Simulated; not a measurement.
# Lattice vibrations of EuS along high-symmetry lines

EuS, cubic, space group Fm3̄m (No. 225), with a = 5.914 Å. Frequencies computed with PBE+D3(BJ)+U by density-functional perturbation theory on 4 × 4 × 4 wavevectors (a plane-wave cutoff of 420 eV and 12 × 12 × 12 k-points), at the computed lattice constants. The density of states beside it is slightly smoothed.

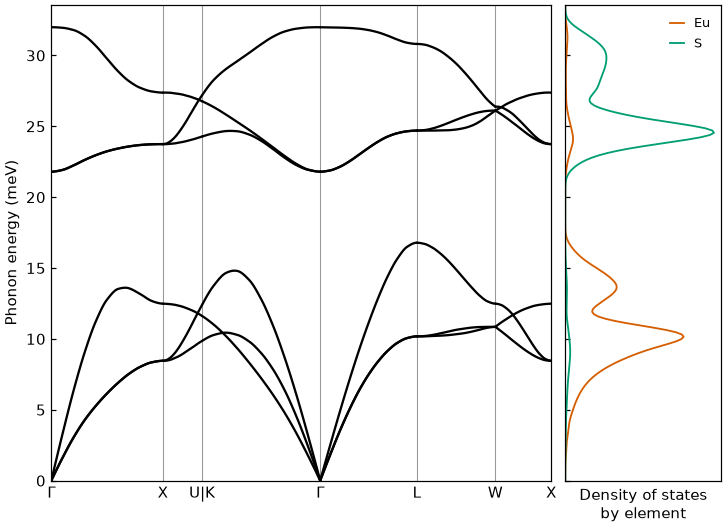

**What do the slopes of the acoustic branches at Γ tell?** The slopes of the acoustic branches next to Γ give speeds of sound towards X of 2.3 km/s for the two transverse waves and 4.7 km/s for the longitudinal one.

**What is the widest gap in the spectrum on these lines?** It runs from 16.8 to 21.8 meV, with three branches below it.

**Which of the acoustic branches coincide along a line from Γ?** Along Γ–X, for example, the two lowest branches coincide: they are the transverse acoustic pair, which reaches 8.5 meV at X.

**What is the highest frequency on the path, in meV and in cm⁻¹?** 32.0 meV, which is 258 cm⁻¹.

Eu has most of the kinetic energy under the gap (about 95 %), S over it (about 95 %). Close to Γ the long-range electric field of the longitudinal optical vibrations matters: towards X the highest mode starts at 32.0 meV, while without that field no zone-centre mode would lie above 21.8 meV.

The run is spin-polarised and ferromagnetic; other magnetic orders weren't compared here.

Cost of the run (DFPT phonons, PBE+U+D3(BJ), spin-polarised, EuS, 2 atoms, k-mesh 12×12×12, cutoff 420 eV, q-mesh 4×4×4): 17 min of wall time on 4 threads of Intel Xeon at 2.70GHz, shared host.
